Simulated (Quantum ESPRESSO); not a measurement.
# Infrared lines of ZnS

Wurtzite-2H (ZnS), hexagonal, space group P6₃mc (No. 186), a = 3.849 Å and c = 6.310 Å. Zone-centre modes computed with PBE in Quantum ESPRESSO (a plane-wave cutoff of 1143 eV and 6 × 6 × 4 k-points), at the computed lattice constants. Each line is drawn with a width of 10 cm⁻¹, chosen for the plot; the lines are those of transverse modes, and the longitudinal ones of polar modes lie higher.

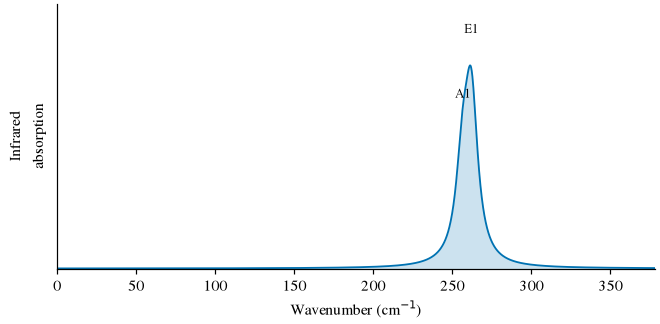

Of the 12 modes at the zone centre three are acoustic. The other 9 lie at six frequencies. The strongest infrared line is the E1 one at 262.0 cm⁻¹.

```
frequency (cm⁻¹)  modes  infrared (strongest = 100)
            69.5      2                           0
           187.3      1                           0
           256.5      1                          54
           262.0      2                         100
           266.8      2                           0
           320.0      1                           0
```

Wall times in the study that this comes from, which may hold more runs than are used here (PBE, ZnS, 4 atoms, k-mesh 6×6×4, cutoff 84 Ry), on shared hosts:

| program | run | hardware | wall time |
| --- | --- | --- | --- |
| Quantum ESPRESSO's pw.x | SCF | 4 MPI ranks of Arm Neoverse V1 | 28 s |
| Quantum ESPRESSO's ph.x | phonons by linear response | 4 MPI ranks of Arm Neoverse V1 | 26 min |
| Quantum ESPRESSO's dynmat.x | zone-centre modes, IR and Raman | 1 thread of Arm Neoverse V1 | 0.47 s |

Each time is that of one step. Some steps read the files of earlier runs, which need not all be listed here.

[This study's Quantum ESPRESSO runs used version 7.5.]
